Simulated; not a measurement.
Start from this file.

```
Al In Sb
1.0
    24.21913    0.00000    0.00000
     0.00000    4.47908    0.00000
    -2.48508    0.00000    7.35220
Al In Sb
6 6 12
Direct
  0.35725 0.50000 0.98230
  0.03845 0.50000 0.99682
  0.19785 0.00000 0.98956
  0.85725 0.00000 0.98230
  0.53845 0.00000 0.99682
  0.69785 0.50000 0.98956
  0.03808 0.00000 0.49340
  0.19749 0.50000 0.48614
  0.35689 0.00000 0.47888
  0.53808 0.50000 0.49340
  0.69749 0.00000 0.48614
  0.85689 0.50000 0.47888
  0.15923 0.00000 0.62790
  0.31863 0.50000 0.62064
  0.99983 0.50000 0.63516
  0.99714 0.00000 0.11000
  0.15654 0.50000 0.10274
  0.31595 0.00000 0.09548
  0.65923 0.50000 0.62790
  0.81863 0.00000 0.62064
  0.49983 0.00000 0.63516
  0.49714 0.50000 0.11000
  0.65654 0.00000 0.10274
  0.81595 0.50000 0.09548
```

> Before looking at a picture, describe the arrangement of atoms.

Formula: AlInSb₂. It takes space group Cm (No. 8) on a base-centred monoclinic lattice. Cell content 6 Al, 6 In, 12 Sb; Z = 6. The coordination shell of Al holds four Sb in a distorted tetrahedral arrangement at 2.66 to 3.21 Å. Each In atom has four Sb in a distorted tetrahedral arrangement at 2.78 to 3.28 Å around it. Counting atoms within bonding range gives coordination numbers of Sb 4. The bonds build a three-dimensional framework.

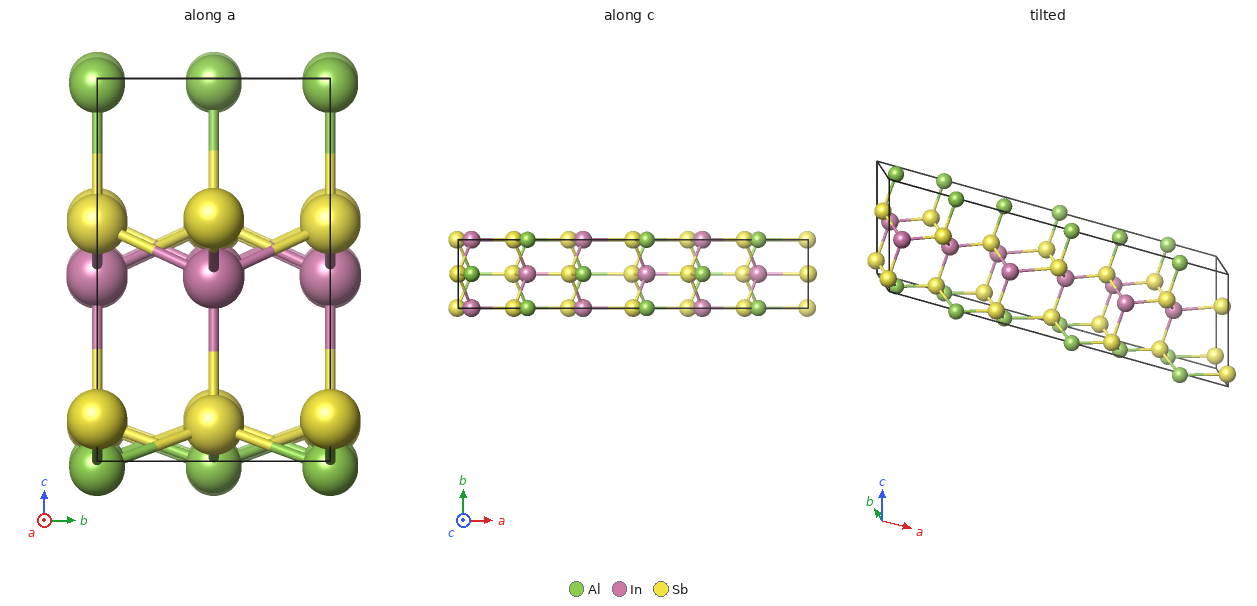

An orthographic ball-and-stick view of the structure, along the a axis, along the c axis and slightly off an axis. The wireframe shows the conventional unit cell.

Source of the structure: a structure listed in the Materials Project. The cell was then strained or its atoms displaced on purpose. It went into a calculation with the program.

At this level of theory the run's own cell isn't at rest (forces up to 1.1 eV/Å), so its distances can differ from those at equilibrium, the more so the softer the solid.

Cost: the PBEsol single point behind this (12 atoms in its input) took 2.1 min of wall time on 2 threads of Intel Xeon Platinum 8259CL (Skylake/Cascade Lake), with a peak memory of 1.7 GiB. The command was `dft run input.yaml --threads 2 --pin off --max-ram 5120MiB --backend cpu --events-out ev --progress --plain --runs-dir out`. The host was shared, so the time is rough. The program was a development build.
